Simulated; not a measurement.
## Zn4O5: geometry relaxation (part 4 of 4)

Zn4O5 (slab, 27 atoms in the cell); DFT PBE+D3(BJ), scalar-relativistic, plane waves, PAW, no spin polarisation; cutoff 420 eV, 3×3×1 k-mesh, Gaussian smearing of 0.05 eV. The structure derives from an entry of the Crystallography Open Database. The input holds or restrains some coordinates. It belongs to a series of runs on one base structure; here: 1 O3 a cell, tilted, over a hollow Zn-O-Zn site.

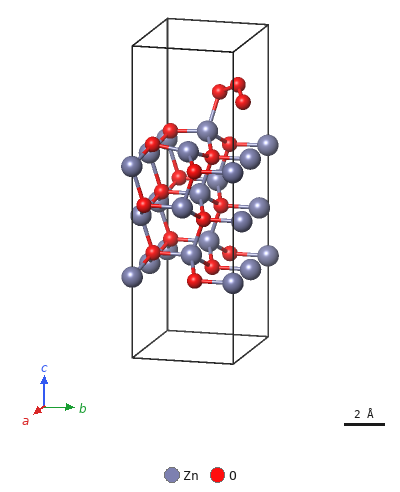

The geometry at step 18 of the log (ball-and-stick view of the cell of the calculation, with the vacuum cut short, seen slightly off an axis).

### Trajectory as extended XYZ, continued
```
27
Lattice="6.5095 0.0000 0.0000 0.0000 5.2564 0.0000 0.0000 0.0000 25.9473" Properties=species:S:1:pos:R:3:forces:R:3 step=13 energy=-48336.07462
Zn    3.2547    5.2479    8.0000    0.0039  -1.3084   1.1549
Zn    0.0000    5.2479    8.0000   -0.0041  -1.3072   1.1556
O     3.2547    3.2564    8.0000   -0.0034   0.7072   0.0981
O     0.0000    3.2564    8.0000    0.0026   0.7052   0.1028
Zn    4.8821    2.6197    8.9396   -0.0085   0.6622  -0.6932
Zn    1.6274    2.6197    8.9396    0.0081   0.6630  -0.7203
O     4.8821    0.6282    8.9396   -0.0022   0.0685  -1.0692
O     1.6274    0.6282    8.9396    0.0021   0.0680  -1.0543
Zn    4.8821    5.2479   10.8187   -0.0362  -0.1979   0.3178
Zn    1.6274    5.2479   10.8187    0.0271  -0.1668   0.3482
O     4.8821    3.2564   10.8187   -0.0914  -0.0183   0.2814
O     1.6274    3.2564   10.8187    0.0574   0.0430   0.1753
Zn    0.0095    2.6049   11.7194   -0.0134   0.0117   0.0070
Zn    3.2439    2.6082   11.7390    0.0032   0.0147  -0.0063
O    -0.0028    0.6202   11.7200    0.0154  -0.0116   0.0125
O     3.2566    0.6206   11.7297   -0.0095  -0.0104   0.0071
Zn   -0.0063    5.2422   13.6904   -0.0395  -0.0015  -0.0258
Zn    3.2457    5.2432   13.7116    0.0242  -0.0111  -0.0185
O    -0.0083    3.2584   13.6159   -0.0310   0.0302  -0.0576
O     3.2225    3.2506   13.6652   -0.0081   0.0257  -0.0298
Zn    1.6056    2.5355   14.5205    0.0541   0.0705   0.0902
Zn    4.8765    2.4491   14.2585   -0.0013   0.0189   0.0001
O     1.6162    0.6347   14.4537    0.0092  -0.0879   0.0194
O     4.8768    0.6027   14.5185    0.0073  -0.0057   0.0033
O     2.3389    4.1728   17.0427   -0.5522  -0.5732   0.1332
O     1.3519    3.4241   17.4000    0.5411   0.5363  -0.4792
O     0.7889    2.6894   16.4254    0.0402   0.0708   0.2476
27
Lattice="6.5095 0.0000 0.0000 0.0000 5.2564 0.0000 0.0000 0.0000 25.9473" Properties=species:S:1:pos:R:3:forces:R:3 step=14 energy=-48336.11727
Zn    3.2547    5.2479    8.0000    0.0024  -1.3082   1.1562
Zn    0.0000    5.2479    8.0000   -0.0025  -1.3073   1.1553
O     3.2547    3.2564    8.0000   -0.0016   0.7071   0.0980
O     0.0000    3.2564    8.0000    0.0011   0.7053   0.1025
Zn    4.8821    2.6197    8.9396   -0.0089   0.6631  -0.6955
Zn    1.6274    2.6197    8.9396    0.0086   0.6645  -0.7156
O     4.8821    0.6282    8.9396   -0.0009   0.0682  -1.0652
O     1.6274    0.6282    8.9396    0.0008   0.0675  -1.0570
Zn    4.8821    5.2479   10.8187   -0.0534  -0.1910   0.3291
Zn    1.6274    5.2479   10.8187    0.0398  -0.1741   0.3452
O     4.8821    3.2564   10.8187   -0.0949  -0.0194   0.2727
O     1.6274    3.2564   10.8187    0.0478   0.0371   0.1592
Zn    0.0084    2.6048   11.7177    0.0088  -0.0013  -0.0037
Zn    3.2434    2.6083   11.7389   -0.0063   0.0087   0.0169
O    -0.0014    0.6187   11.7211   -0.0013   0.0001   0.0115
O     3.2548    0.6193   11.7314    0.0171  -0.0046  -0.0103
Zn   -0.0090    5.2394   13.6879    0.0024   0.0229  -0.0125
Zn    3.2446    5.2402   13.7131    0.0032  -0.0043  -0.0274
O    -0.0099    3.2581   13.6093    0.0346  -0.0269   0.0343
O     3.2170    3.2495   13.6642    0.0106  -0.0300  -0.0448
Zn    1.6060    2.5326   14.5385    0.0264   0.0320   0.0976
Zn    4.8750    2.4498   14.2552   -0.0350   0.0121   0.0138
O     1.6145    0.6245   14.4665   -0.0098  -0.0546   0.0134
O     4.8759    0.6025   14.5177    0.0229   0.0136  -0.0001
O     2.4682    4.1417   16.9128   -0.8436  -0.3182   0.2952
O     1.3659    3.6006   17.3211    0.8610   0.1828  -0.7851
O     0.7901    2.7572   16.4388   -0.0337   0.2522   0.3169
27
Lattice="6.5095 0.0000 0.0000 0.0000 5.2564 0.0000 0.0000 0.0000 25.9473" Properties=species:S:1:pos:R:3:forces:R:3 step=15 energy=-48336.16539
Zn    3.2547    5.2479    8.0000    0.0018  -1.3065   1.1590
Zn    0.0000    5.2479    8.0000   -0.0023  -1.3063   1.1567
O     3.2547    3.2564    8.0000   -0.0010   0.7065   0.0980
O     0.0000    3.2564    8.0000    0.0012   0.7057   0.1005
Zn    4.8821    2.6197    8.9396   -0.0039   0.6619  -0.6924
Zn    1.6274    2.6197    8.9396    0.0036   0.6633  -0.7134
O     4.8821    0.6282    8.9396    0.0030   0.0687  -1.0713
O     1.6274    0.6282    8.9396   -0.0001   0.0682  -1.0642
Zn    4.8821    5.2479   10.8187   -0.0236  -0.1938   0.3273
Zn    1.6274    5.2479   10.8187    0.0351  -0.1754   0.3348
O     4.8821    3.2564   10.8187   -0.0627  -0.0249   0.2746
O     1.6274    3.2564   10.8187    0.0121   0.0391   0.1445
Zn    0.0081    2.6080   11.7233    0.0155  -0.0137   0.0349
Zn    3.2415    2.6076   11.7322    0.0111  -0.0154   0.0356
O    -0.0001    0.6177   11.7221    0.0101   0.0197   0.0241
O     3.2564    0.6185   11.7255   -0.0006  -0.0019   0.0238
Zn    0.0101    5.2439   13.6910   -0.0438  -0.0185  -0.0365
Zn    3.2553    5.2372   13.7081    0.0517   0.0133  -0.0575
O     0.0046    3.2541   13.6221    0.0214   0.0006   0.0267
O     3.2237    3.2448   13.6533   -0.0337   0.0193   0.0440
Zn    1.6235    2.5430   14.5748   -0.0496   0.0180  -0.0008
Zn    4.8756    2.4567   14.2644    0.0496  -0.0058  -0.0501
O     1.6327    0.6339   14.4708   -0.0236  -0.0103   0.0913
O     4.8887    0.6055   14.5109    0.0045   0.0098   0.0212
O     2.5121    4.2607   16.8145   -0.2878  -0.0433   0.0447
O     1.4129    3.7856   17.2614    0.4242   0.1833  -0.2135
O     0.8041    2.9028   16.4605   -0.1144  -0.0633  -0.0420
27
Lattice="6.5095 0.0000 0.0000 0.0000 5.2564 0.0000 0.0000 0.0000 25.9473" Properties=species:S:1:pos:R:3:forces:R:3 step=17 energy=-48336.24100
Zn    3.2547    5.2479    8.0000   -0.0013  -1.3177   1.1554
Zn    0.0000    5.2479    8.0000    0.0000  -1.3168   1.1516
O     3.2547    3.2564    8.0000    0.0008   0.7116   0.0968
O     0.0000    3.2564    8.0000    0.0003   0.7105   0.0999
Zn    4.8821    2.6197    8.9396   -0.0059   0.6678  -0.6999
Zn    1.6274    2.6197    8.9396    0.0044   0.6688  -0.7178
O     4.8821    0.6282    8.9396    0.0083   0.0680  -1.0399
O     1.6274    0.6282    8.9396   -0.0013   0.0676  -1.0455
Zn    4.8821    5.2479   10.8187   -0.0100  -0.1948   0.3256
Zn    1.6274    5.2479   10.8187    0.0391  -0.1905   0.3062
O     4.8821    3.2564   10.8187   -0.0590  -0.0259   0.3092
O     1.6274    3.2564   10.8187    0.0207   0.0421   0.1476
Zn    0.0101    2.6084   11.7255    0.0048   0.0016  -0.0316
Zn    3.2404    2.6080   11.7374    0.0041   0.0073  -0.0183
O     0.0031    0.6185   11.7303    0.0089  -0.0021   0.0281
O     3.2557    0.6190   11.7290   -0.0034  -0.0085   0.0140
Zn    0.0079    5.2390   13.6898   -0.0409  -0.0136  -0.0249
Zn    3.2609    5.2368   13.6990    0.0391   0.0097  -0.0566
O     0.0083    3.2511   13.6198    0.0317  -0.0077   0.0396
O     3.2117    3.2425   13.6534   -0.0241  -0.0159   0.0216
Zn    1.6136    2.5392   14.5888   -0.0226   0.0616   0.0027
Zn    4.8726    2.4569   14.2425    0.0137  -0.0140   0.0022
O     1.6338    0.6241   14.4988   -0.0029  -0.0431   0.0463
O     4.8904    0.6078   14.5100    0.0072  -0.0016   0.0144
O     2.4913    4.4808   16.5012   -0.2572  -0.0165  -0.0235
O     1.4814    3.9970   17.1026    0.1098   0.0974  -0.0903
O     0.8588    2.9742   16.4722    0.1364   0.0548  -0.0143
27
Lattice="6.5095 0.0000 0.0000 0.0000 5.2564 0.0000 0.0000 0.0000 25.9473" Properties=species:S:1:pos:R:3:forces:R:3 step=18 energy=-48336.28090
Zn    3.2547    5.2479    8.0000   -0.0028  -1.3304   1.1491
Zn    0.0000    5.2479    8.0000    0.0010  -1.3292   1.1445
O     3.2547    3.2564    8.0000    0.0019   0.7154   0.1042
O     0.0000    3.2564    8.0000   -0.0003   0.7141   0.1070
Zn    4.8821    2.6197    8.9396   -0.0057   0.6716  -0.7322
Zn    1.6274    2.6197    8.9396    0.0032   0.6722  -0.7482
O     4.8821    0.6282    8.9396    0.0118   0.0669  -1.0079
O     1.6274    0.6282    8.9396   -0.0025   0.0665  -1.0192
Zn    4.8821    5.2479   10.8187    0.0160  -0.1992   0.2914
Zn    1.6274    5.2479   10.8187    0.0261  -0.1994   0.2639
O     4.8821    3.2564   10.8187   -0.0428  -0.0238   0.3494
O     1.6274    3.2564   10.8187    0.0209   0.0457   0.1749
Zn    0.0113    2.6083   11.7246   -0.0037   0.0083  -0.0303
Zn    3.2407    2.6085   11.7352    0.0023   0.0138  -0.0302
O     0.0048    0.6170   11.7362    0.0051  -0.0021   0.0405
O     3.2558    0.6189   11.7277   -0.0077  -0.0042   0.0457
Zn    0.0060    5.2326   13.6895   -0.0409  -0.0198  -0.0480
Zn    3.2691    5.2350   13.6875    0.0467  -0.0067  -0.0729
O     0.0149    3.2450   13.6261    0.0113  -0.0104   0.0149
O     3.2115    3.2378   13.6537   -0.0046  -0.0170   0.0345
Zn    1.6163    2.5411   14.5959   -0.0190   0.0585   0.0384
Zn    4.8750    2.4518   14.2414    0.0107   0.0023   0.0009
O     1.6377    0.6180   14.5040   -0.0035  -0.0342   0.0399
O     4.8931    0.6030   14.5130   -0.0137  -0.0067   0.0225
O     2.4160    4.6186   16.3928   -0.2509  -0.0646   0.0193
O     1.4705    4.0860   17.0508    0.0143   0.0439  -0.1564
O     0.9111    2.9736   16.4906    0.2260   0.1664   0.0034
27
Lattice="6.5095 0.0000 0.0000 0.0000 5.2564 0.0000 0.0000 0.0000 25.9473" Properties=species:S:1:pos:R:3:forces:R:3 step=19 energy=-48336.31911
Zn    3.2547    5.2479    8.0000   -0.0037  -1.3503   1.1368
Zn    0.0000    5.2479    8.0000    0.0020  -1.3489   1.1325
O     3.2547    3.2564    8.0000    0.0027   0.7193   0.1195
O     0.0000    3.2564    8.0000   -0.0012   0.7178   0.1227
Zn    4.8821    2.6197    8.9396   -0.0057   0.6790  -0.7895
Zn    1.6274    2.6197    8.9396    0.0034   0.6794  -0.8017
O     4.8821    0.6282    8.9396    0.0128   0.0644  -0.9566
O     1.6274    0.6282    8.9396   -0.0034   0.0641  -0.9718
Zn    4.8821    5.2479   10.8187    0.0294  -0.1934   0.2432
Zn    1.6274    5.2479   10.8187    0.0137  -0.1981   0.2168
O     4.8821    3.2564   10.8187   -0.0379  -0.0099   0.3948
O     1.6274    3.2564   10.8187    0.0220   0.0568   0.2176
Zn    0.0110    2.6089   11.7211    0.0042   0.0028  -0.0214
Zn    3.2411    2.6110   11.7315   -0.0018   0.0115  -0.0176
O     0.0055    0.6161   11.7436    0.0023  -0.0045   0.0160
O     3.2553    0.6198   11.7315   -0.0048  -0.0015   0.0100
Zn   -0.0006    5.2237   13.6824   -0.0255  -0.0080  -0.0319
Zn    3.2802    5.2304   13.6695    0.0237  -0.0131  -0.0476
O     0.0215    3.2365   13.6295    0.0081   0.0069   0.0088
O     3.2159    3.2323   13.6578   -0.0037  -0.0033   0.0050
Zn    1.6228    2.5487   14.6053   -0.0019   0.0105   0.0652
Zn    4.8797    2.4457   14.2418    0.0219  -0.0174   0.0217
O     1.6405    0.6147   14.5019   -0.0248  -0.0334  -0.0344
O     4.8926    0.5954   14.5174    0.0025   0.0108   0.0247
O     2.3301    4.7697   16.3034   -0.1248   0.0813   0.0228
O     1.4037    4.2240   16.9630   -0.0248  -0.2139  -0.0717
O     0.9856    2.9916   16.4971    0.1160   0.2939  -0.0120
27
Lattice="6.5095 0.0000 0.0000 0.0000 5.2564 0.0000 0.0000 0.0000 25.9473" Properties=species:S:1:pos:R:3:forces:R:3 step=20 energy=-48336.32910
Zn    3.2547    5.2479    8.0000   -0.0024  -1.3524   1.1342
Zn    0.0000    5.2479    8.0000    0.0013  -1.3507   1.1312
O     3.2547    3.2564    8.0000    0.0017   0.7199   0.1223
O     0.0000    3.2564    8.0000   -0.0007   0.7180   0.1261
Zn    4.8821    2.6197    8.9396   -0.0058   0.6783  -0.8006
Zn    1.6274    2.6197    8.9396    0.0046   0.6790  -0.8151
O     4.8821    0.6282    8.9396    0.0111   0.0644  -0.9540
O     1.6274    0.6282    8.9396   -0.0042   0.0642  -0.9650
Zn    4.8821    5.2479   10.8187    0.0391  -0.1929   0.2142
Zn    1.6274    5.2479   10.8187   -0.0023  -0.1937   0.2023
O     4.8821    3.2564   10.8187   -0.0402   0.0115   0.3772
O     1.6274    3.2564   10.8187    0.0316   0.0804   0.1995
Zn    0.0114    2.6115   11.7171   -0.0001  -0.0002   0.0466
Zn    3.2415    2.6155   11.7278    0.0016   0.0025   0.0183
O     0.0044    0.6183   11.7423    0.0025   0.0088  -0.0618
O     3.2554    0.6237   11.7285   -0.0106   0.0058  -0.0260
Zn   -0.0111    5.2298   13.6676   -0.0309  -0.0200   0.0171
Zn    3.2856    5.2370   13.6528   -0.0012   0.0006   0.0733
O     0.0263    3.2447   13.6270   -0.0570  -0.0123  -0.0483
O     3.2221    3.2398   13.6555    0.0126   0.0188   0.0093
Zn    1.6301    2.5773   14.6112   -0.0328  -0.0334   0.0466
Zn    4.8856    2.4522   14.2466    0.0565   0.0006   0.0066
O     1.6321    0.6324   14.4750   -0.0122   0.1319  -0.0177
O     4.8917    0.6015   14.5190   -0.0524   0.0103   0.0148
O     2.2351    4.9394   16.2963    0.1545  -0.1379   0.0656
O     1.3530    4.3250   16.9550   -0.2105  -0.0242  -0.1746
O     0.9982    3.0758   16.4743    0.1421   0.1144   0.0584
27
Lattice="6.5095 0.0000 0.0000 0.0000 5.2564 0.0000 0.0000 0.0000 25.9473" Properties=species:S:1:pos:R:3:forces:R:3 step=22 energy=-48336.34196
Zn    3.2547    5.2479    8.0000   -0.0019  -1.3508   1.1366
Zn    0.0000    5.2479    8.0000    0.0009  -1.3488   1.1333
O     3.2547    3.2564    8.0000    0.0016   0.7199   0.1223
O     0.0000    3.2564    8.0000   -0.0007   0.7177   0.1272
Zn    4.8821    2.6197    8.9396   -0.0083   0.6745  -0.7965
Zn    1.6274    2.6197    8.9396    0.0067   0.6751  -0.8106
O     4.8821    0.6282    8.9396    0.0096   0.0642  -0.9618
O     1.6274    0.6282    8.9396   -0.0043   0.0641  -0.9702
Zn    4.8821    5.2479   10.8187    0.0027  -0.1828   0.2086
Zn    1.6274    5.2479   10.8187    0.0145  -0.1809   0.2079
O     4.8821    3.2564   10.8187   -0.0606   0.0340   0.3813
O     1.6274    3.2564   10.8187    0.0388   0.0965   0.2189
Zn    0.0103    2.6175   11.7202    0.0066  -0.0054  -0.0054
Zn    3.2418    2.6229   11.7359   -0.0004  -0.0038   0.0021
O     0.0029    0.6254   11.7350    0.0041   0.0018   0.0030
O     3.2547    0.6302   11.7274    0.0024   0.0036   0.0026
Zn   -0.0244    5.2505   13.6667   -0.0049   0.0118  -0.0076
Zn    3.2805    5.2595   13.6632   -0.0061   0.0063  -0.0021
O     0.0159    3.2671   13.6197    0.0038   0.0052   0.0049
O     3.2222    3.2640   13.6624   -0.0089  -0.0027   0.0028
Zn    1.6228    2.6066   14.6115    0.0011  -0.0073  -0.0128
Zn    4.8857    2.4761   14.2574    0.0079  -0.0178   0.0080
O     1.6235    0.6703   14.4627   -0.0007   0.0050  -0.0010
O     4.8833    0.6248   14.5306    0.0021   0.0143   0.0086
O     2.2041    4.9866   16.3037   -0.0062   0.0204   0.0166
O     1.2639    4.3956   16.9030    0.0305   0.0052  -0.0264
O     0.9755    3.1256   16.4559   -0.0281  -0.0188   0.0077
27
Lattice="6.5095 0.0000 0.0000 0.0000 5.2564 0.0000 0.0000 0.0000 25.9473" Properties=species:S:1:pos:R:3:forces:R:3 step=23 energy=-48336.34196
Zn    3.2547    5.2479    8.0000   -0.0019  -1.3507   1.1366
Zn    0.0000    5.2479    8.0000    0.0009  -1.3487   1.1333
O     3.2547    3.2564    8.0000    0.0016   0.7199   0.1222
O     0.0000    3.2564    8.0000   -0.0007   0.7176   0.1272
Zn    4.8821    2.6197    8.9396   -0.0083   0.6745  -0.7964
Zn    1.6274    2.6197    8.9396    0.0067   0.6751  -0.8104
O     4.8821    0.6282    8.9396    0.0096   0.0642  -0.9619
O     1.6274    0.6282    8.9396   -0.0043   0.0641  -0.9703
Zn    4.8821    5.2479   10.8187    0.0026  -0.1827   0.2088
Zn    1.6274    5.2479   10.8187    0.0145  -0.1808   0.2081
O     4.8821    3.2564   10.8187   -0.0605   0.0340   0.3811
O     1.6274    3.2564   10.8187    0.0387   0.0966   0.2188
Zn    0.0103    2.6175   11.7202    0.0065  -0.0054  -0.0054
Zn    3.2418    2.6229   11.7359   -0.0004  -0.0039   0.0022
O     0.0029    0.6254   11.7350    0.0041   0.0017   0.0028
O     3.2547    0.6302   11.7274    0.0024   0.0037   0.0023
Zn   -0.0244    5.2505   13.6667   -0.0050   0.0120  -0.0074
Zn    3.2805    5.2595   13.6632   -0.0063   0.0065  -0.0019
O     0.0159    3.2671   13.6197    0.0037   0.0050   0.0049
O     3.2222    3.2640   13.6624   -0.0087  -0.0028   0.0026
Zn    1.6228    2.6066   14.6115    0.0010  -0.0075  -0.0127
Zn    4.8857    2.4761   14.2574    0.0078  -0.0178   0.0081
O     1.6235    0.6703   14.4627   -0.0006   0.0049  -0.0013
O     4.8833    0.6248   14.5306    0.0023   0.0142   0.0084
O     2.2041    4.9866   16.3037   -0.0079   0.0196   0.0177
O     1.2639    4.3956   16.9030    0.0304   0.0055  -0.0249
O     0.9755    3.1256   16.4559   -0.0281  -0.0186   0.0073
```

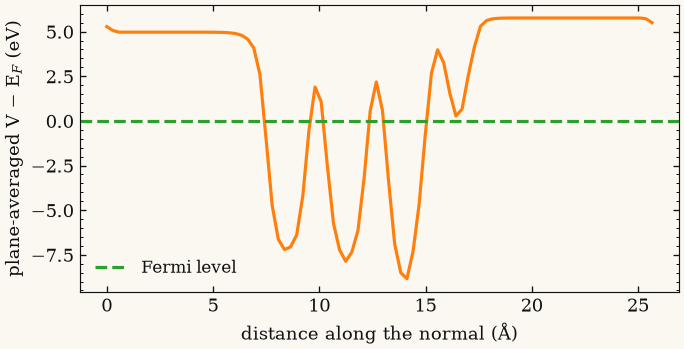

Plane average of the electrostatic potential energy of an electron across the cell, from the Fermi level. The vacuum level lies 5.76 eV above the Fermi level on the upper side and 4.97 eV on the lower.

### Summary

```json
{"quantity": "outcome", "value": "converged under the restraints of the input"}
{"quantity": "electrons treated", "value": "234"}
{"quantity": "free energy", "value": "−48336.3420 eV"}
{"quantity": "vacuum level above the Fermi level, top face", "value": "5.76 eV"}
{"quantity": "vacuum level above the Fermi level, bottom face", "value": "4.97 eV"}
{"quantity": "Fermi energy", "value": "−0.928 eV"}
{"quantity": "gap on the k-point mesh", "value": "0.29 eV"}
{"quantity": "final volume", "value": "887.83 Å³"}
{"quantity": "vacuum level above the Fermi level (upper face)", "value": "5.76 eV"}
{"quantity": "largest force (length of the vector) at the end, held atoms and coordinates included", "value": "1.765 eV/Å"}
{"quantity": "wall time", "value": "5.2 min (CPU time 20 min)"}
{"quantity": "peak memory", "value": "2.7 GiB"}
```

Hardware used: 4 threads of Intel Xeon 6975P-C (Granite Rapids). The host was shared with other jobs. The program was a development build.
